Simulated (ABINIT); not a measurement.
Consider Pb.

Input

```
pp_dirpath "./"
pseudos "Pb.GGA_PBE-JTH.xml"

acell 3*1.0 Angstrom
rprim
     0.0000000000     2.4750200000     2.4750200000
     2.4750200000     0.0000000000     2.4750200000
     2.4750200000     2.4750200000     0.0000000000
ntypat 1
znucl 82
natom 1
typat 1
xred
     0.0000000000     0.0000000000     0.0000000000

ecut 462.593566 eV
pawecutdg 34.0

kptopt 1
ngkpt 7 7 7
nshiftk 1
shiftk 0.0 0.0 0.0

ixc -116133

nband 11
occopt 3
tsmear 0.05 eV

nstep 100
tolvrs 1.0e-9

iomode 3
prtwf 0
prteig 0
prtebands 0
prtden 1
prtvha 1
prtvclmb 1
prtpot 1
```

Run with:

```sh
abinit run.abi > log 2>&1
```

Below, planes, directions and counts refer to the conventional cell (a = 4.95 Å, b = 4.95 Å, c = 4.95 Å, α = 90.00°, β = 90.00°, γ = 90.00°).

Space group Fm-3m.

All numbers below come from ABINIT Kohn-Sham DFT of a periodic cell, PBEsol, JTH PAW PBE v2.0 in ABINIT.

**Predict the valence pseudo-density between the atoms.**

Pb–Pb (3.50 Å): the density is about 0.12 e/Å³ at the midpoint.

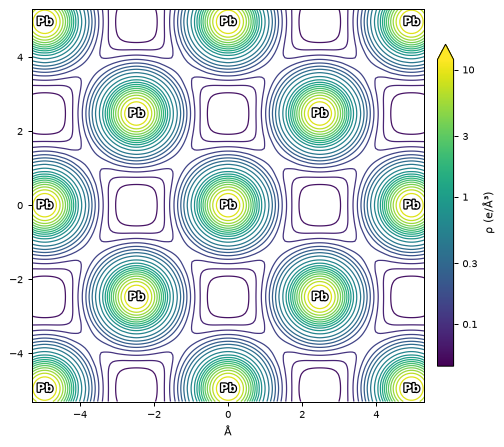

Computed valence pseudo-density on the (100) plane of the conventional cell. 

In a PAW calculation such maps are meaningful between the atoms, not at the nuclei.

Cost: the PBEsol single point behind this took 7.1 s of wall time on one thread of Arm Neoverse V2. The host was shared with other jobs.
